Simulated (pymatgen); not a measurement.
# Replacing Mg by Ca in Mg₃Cd: what the powder lines tell

Mg₃Cd, hexagonal, space group P6̄m2 (No. 187), a = 3.182 Å and c = 10.028 Å (computed by DFT). Kinematic patterns for Cu Kα radiation (1.5418 Å), with 5 %, 10 % and 50 % of the Mg atoms replaced at random by Ca. Each pattern is scaled to its strongest line.

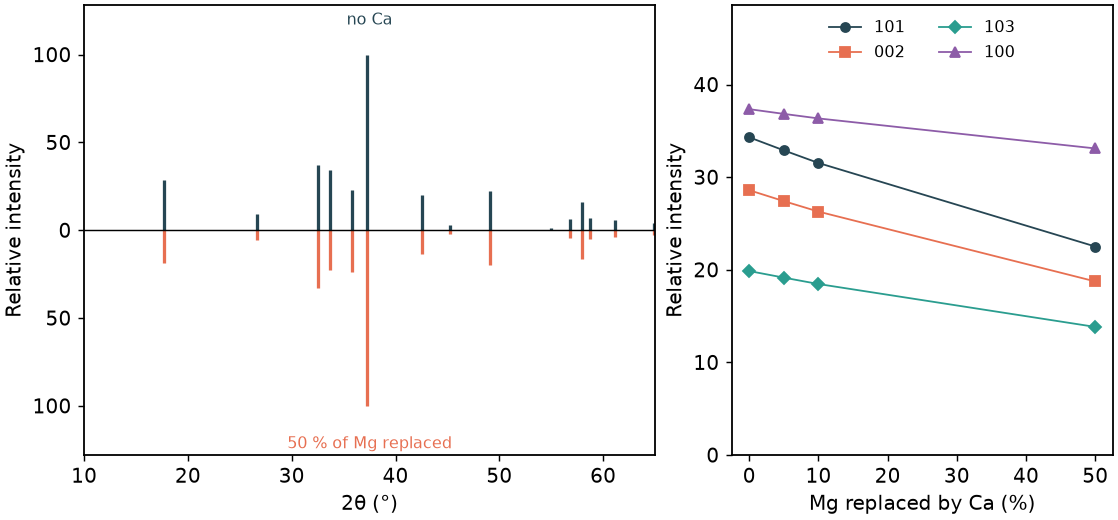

(101) at 33.73° changes most, from 34 % of the strongest line to 23 %. Ca has 20 electrons, Mg 12, so the site scatters X-rays more strongly, and lines in which it adds to or cancels the other atoms grow or fade. The cell was kept fixed, so the lines stay where they are; in a real solid solution the lattice constants would change too and shift them. Whether Mg₃Cd takes this structure at room conditions isn't tested here.

What the underlying runs cost (pymatgen, X-ray powder pattern, Mg3Cd): 4 runs, 1.2 s each, on 1 thread of Arm Neoverse V2, shared host.
